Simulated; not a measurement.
# LiF (Fm-3m): In_Li, q = 0, part 2 of 2

Wanted: the geometry of In_Li at charge 0 in LiF (Fm-3m), and the states that it brings. We take a cell of 54 host atoms with 1 Li taken out and 1 In put in.

Plane-wave PAW DFT, PBEsol; relaxation and single points of a defect supercell.

So far: Set-up; Relaxing the atoms, PBEsol.

### Step 3. Single point on the relaxed structure

Level of this step: plane-wave PAW DFT, PBEsol; single point of a neutral defect supercell on the structure relaxed with PBEsol; PAW set soft_1.

The relaxed structure is kept and the sampling changed to a 2×2×2 shifted mesh. This run also reports how far each state near the gap is spread.

The sampling is now a 2×2×2 shifted mesh.

Contents of q0.point/input.yaml:

```yaml
crystal:
  checkpoint: "../q0.relax.run"
  host: checkpoint
basis:
  ecutwfc: 420
  xc_grid: 2
hamiltonian:
  xc: pbesol
  pseudopotentials: { kind: paw, paw: { folder: soft_1 }, xc_functional: pbe }
kpoints:
  mp_grid: { grid: [2, 2, 2], shift: [0.5, 0.5, 0.5] }
scf:
  occupations: { method: fermi_dirac, width: 0.01 }
  max_iter: 100
output:
  forces: true
  eigenvalues: true
  charged_corrections:
    epsilon: 2.09
    static_epsilon: 9.46
    defect_position: [0.666667, 0.666667, 0.333333]
  eigenstates: { localisation: true }
  populations: true
  band_densities: [{ bands: [v1, v1] }, { bands: [c1, c1] }]
  write_density: true
  write_potential: true
  volumetric_format: npy
  elf: true
checkpoint:
  read: "../q0.relax.run"
  write: "../q0.point.run"
  compress: false
  write_wavefunctions: false
  write_every: 100000
```

Started as:

```console
dft run input.yaml --threads 4 --pin off --max-ram 7536MiB --backend cpu --events-out ev --progress --plain --runs-dir out
```

Numbers of over 12 decimals in the logs are rounded to 6 here.

What it wrote:

```text
[...]
crystal.checkpoint: the structure is that of <dir>, a `relax` run, at its step 6: its result, under pbesol at a charge of 0 e; 54 atoms read, 0 with a starting moment; crystal.structure_sha256 for this input is
[...]
Crystal: 54 atoms, lattice volume = 434.138 Å³
Basis set: ecut = 420 eV, 8441 PW (Γ), exchange–correlation on 120×120×120 points (8 copies of the dense FFT grid, shifted against one another)
Bands: 194, of which v1, the nominal top of the filled ones, is band 140 counted from 1 (139 counted from 0)
Symmetry: 1 space group operations
[...]
k-points: 4 of 8 (time reversal used)
[...]
Stability of the state it starts from, as read at its close in the unpolarized treatment: not read negative (Ritz values of 1 − χ₀K, real part plus size of imaginary part, from 1.1 to 1.4, by its mixing steps under no symmetry)
[...]
iter 1 solved again at ethr=7.73e-7 eV; its pass at ethr=3.10e-3 eV (dr2=2.16e-3 eV) is discarded
[...]
SCF iter   6: F=-32493.175011 eV  HF=-32493.175011 eV  |F-HF|=5.50e-9  |Δ(HF+E_count)|=   4.07e-8  Δρ=2.17e-6  dr2=1.52e-8  ethr=3.57e-11  ⟨swp⟩=5.0  Hψ=3735  notcnv=0
SCF 1 converged in 6 iterations: F = -32493.175011 eV  dr2 = 1.52e-8
[...]
SCF converged after 6 iterations
Free energy (F): -32493.175011 eV
[...]
Internal energy: -32493.175011 eV  (E = F + TS)
E sigma→0 (E₀):  -32493.175011 eV
Fermi energy:    8.313306 eV
[...]
--- Forces (eV/Å), atoms counted from 1 ---
  atom   1  Li    -0.00225059    -0.00260461    -0.00349818
  atom   2  F     -0.00293740     0.00004045     0.00110975
  [... 25 atoms left out ...]
  atom  28  F     -0.00451577    -0.00080533    -0.02431774
  [... 3 atoms left out ...]
  atom  32  F      0.00051584    -0.01874896     0.00497091
  [... 1 atom left out ...]
  atom  34  F      0.02517061    -0.01078077    -0.00706515
  [... 2 atoms left out ...]
  atom  37  Li     0.00177830     0.00491241    -0.00801144
  [... 1 atom left out ...]
  atom  39  Li    -0.01034375    -0.00038597    -0.00661794
  [... 4 atoms left out ...]
  atom  44  F     -0.01651343     0.00835599     0.00083459
  [... 1 atom left out ...]
  atom  46  F     -0.00578730     0.02278089    -0.01604836
  [... 3 atoms left out ...]
  atom  50  F     -0.00107017     0.00193785     0.01708738
  atom  51  In    -0.00541255    -0.00441760     0.00593375
  [... 1 atom left out ...]
  atom  53  Li    -0.00810989    -0.00425656     0.00147796
  [... 1 atom left out ...]
  max |Σ_I F_I| component: 4.66e-6 eV/Å
--- Band table (eV) ---
[...]
[... further k-points left out ...]
--- Löwdin populations: 54 sites ---
  site symbol       q [e]
     0     Li      2.2196
     1      F      7.7200
  [... 25 atoms left out ...]
    27      F      7.6527
  [... 3 atoms left out ...]
    31      F      7.6530
  [... 1 atom left out ...]
    33      F      7.6525
  [... 2 atoms left out ...]
    36     Li      2.2224
  [... 1 atom left out ...]
    38     Li      2.2224
  [... 4 atoms left out ...]
    43      F      7.6532
  [... 1 atom left out ...]
    45      F      7.6527
  [... 3 atoms left out ...]
    49      F      7.6529
    50     In     12.6735
  [... 1 atom left out ...]
    52     Li      2.2224
  [... 1 atom left out ...]
  spilling = 0.005664 (of n_electrons = 280.000000)
--- Band densities, each state counted as filled ---
  window                                       electrons  max residual (eV)  cut levels
  bands: [v1, v1]                               2.000000             2.7e-9           0
  bands: [c1, c1]                               2.000000             1.3e-4           0
```

Run time: 31 s. Hardware: 4 threads of Arm Neoverse V1, shared host; peak memory 1.8 GiB; 1.9 min of CPU time.

Under PBEsol at a 2×2×2 shifted mesh the largest force component on this structure is 0.03 eV/Å.

From eigenstates.tsv, first k-point; energies on the run's zero. The participation number counts the atoms that a state is spread over, of 54; bands count from 0.

```
spin  band  energy (eV)  occupation  participation  largest share on  share
both   134        1.595        2.00           19.4               F32   0.08
both   135        1.609        2.00           18.4               F46   0.09
both   136        1.610        2.00           17.7               F18   0.10
both   137        1.671        2.00           25.4               F32   0.06
both   138        1.671        2.00           25.3               F28   0.06
both   139        6.201        2.00            5.3              In51   0.39
both   140       10.350        0.00           11.6              In51   0.24
both   141       10.479        0.00            9.9              In51   0.26
both   142       10.486        0.00           10.0              In51   0.26
both   143       11.406        0.00           46.0                F6   0.05
both   144       12.228        0.00           39.1               F26   0.04
```

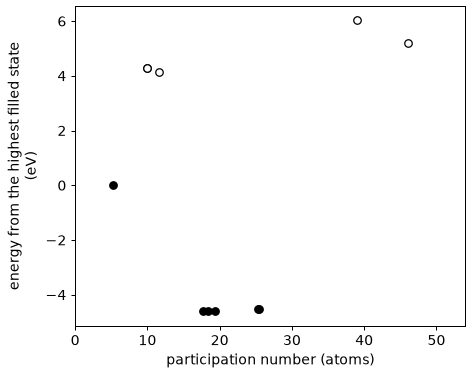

States next to the filling edge at the first k-point: energy against spread. Filled marks are occupied, open marks empty.

Under PBEsol at the first k-point of a 2×2×2 shifted mesh, the highest filled state is spread over 5 of 54 atoms, and the lowest empty one, 4.15 eV above it, is spread over 12 of 54 atoms.

Valence electrons by atom (Löwdin), nearest atoms first, with the excess over far atoms of the same element, which can also hold differences between inequivalent host sites (the log counts sites from 0):

```
atom  distance from the centre (Å)  electrons  excess
In51                          0.01     12.674       -
 F34                          2.31      7.652  -0.067
 F50                          2.31      7.653  -0.067
 F46                          2.32      7.653  -0.067
 F32                          2.32      7.653  -0.067
 F28                          2.32      7.653  -0.067
 F44                          2.32      7.653  -0.067
Li39                          2.91      2.222   0.003
```

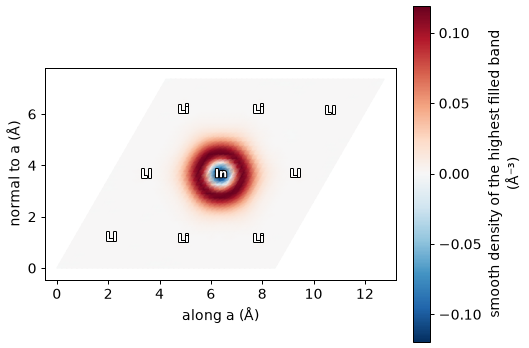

Smooth density of the highest filled band in the ac plane at fractional y = 0.667, through the centre, with atoms of Li and In within 0.45 Å of it.

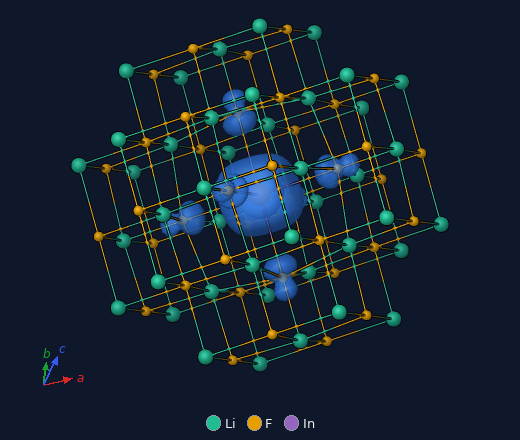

Surfaces of smooth density of the highest filled band = ±0.077 Å⁻³, which hold about 50 % of the integral of its size. The two colours are the two signs. Atoms within 5.5 Å of the centre are drawn.

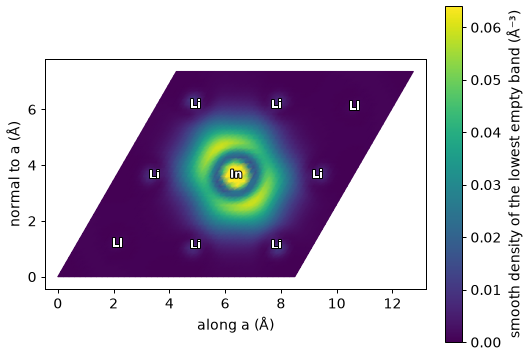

Smooth density of the lowest empty band in the ac plane at fractional y = 0.667, through the centre, with atoms of Li and In within 0.45 Å of it.

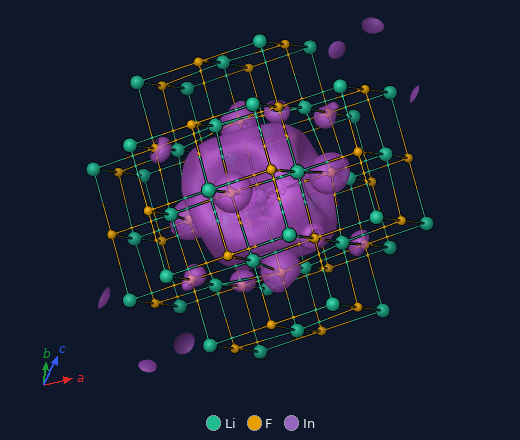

Surface of smooth density of the lowest empty band = 0.012 Å⁻³, which holds about 70 % of the integral of its size. Atoms within 5.5 Å of the centre are drawn.

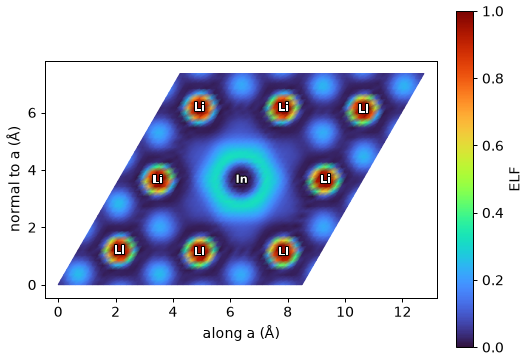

ELF in the ac plane at fractional y = 0.667, through the centre, with atoms of Li and In within 0.45 Å of it. It is the smooth field of the valence electrons, not physical close to the nuclei.

From the caveats of place-levels on the PBEsol run of this state at a 2×2×2 shifted mesh, each cut to its opening words:

- charge 0: its alignment with the host at atomic sites is doubtful: the cell is too small to show whether the defect's potential has decayed: take a larger one

### Step 4. Summary of results

```
charge                                                                 : 0
total moment                                                           : none, the run has no spin polarisation
energy gained in the first finished relaxation of this state as set up : 5.09 eV, from the randomly displaced start
largest displacement from the ideal sites                              : 0.32 Å
neighbours of In51                                                     : F 2.32, F 2.32, F 2.32, F 2.32, F 2.32, F 2.32 Å
move of In51 off its site                                              : 0.01 Å
highest filled state at the first k-point                              : spread over 5 of 54 atoms
lowest empty state at the first k-point                                : 4.15 eV above it, spread over 12 of 54 atoms
```

At charge 0 the cell relaxes by 5.09 eV from its start (a figure that depends in part on that start) in its first finished relaxation; after the last one (PBEsol) atoms stand up to 0.32 Å from the ideal sites; at the first k-point the highest filled state is spread over 5 of 54 atoms and the lowest empty one lies 4.15 eV above it. place-levels (PBEsol) holds charge 0 at 0 μB, and puts (+1/0) at 4.64 eV and (0/−1) at 8.47 eV above the valence top, with a gap of 9.06 eV. The energy fell by 5.090 eV from the randomly displaced start; against the sites as typed, F44 ends farthest off, by 0.32 Å, once the mean shift is taken out. Limits: the images are only 8.5 Å apart; PBEsol makes the gap too small and tends to spread out bound carriers; spin–orbit coupling, which can matter with heavy atoms, is left out.

[Logs are printed without paths, hosts, clocks, repeated set-up lines and the standing remarks that a program may print on its own settings, such as how far it seeks lower states.]

[Hosts, paths, dates, database ids (printed as entryN), source tags and the programs' standing remarks are cut or masked in the printed files.]

[A defect's name tells the site on which it was built; relaxed atoms can leave that site.]

[For some hosts the program warned that the k-mesh of the response run may be too coarse for force constants and the static dielectric constant; such warnings are not shown here.]
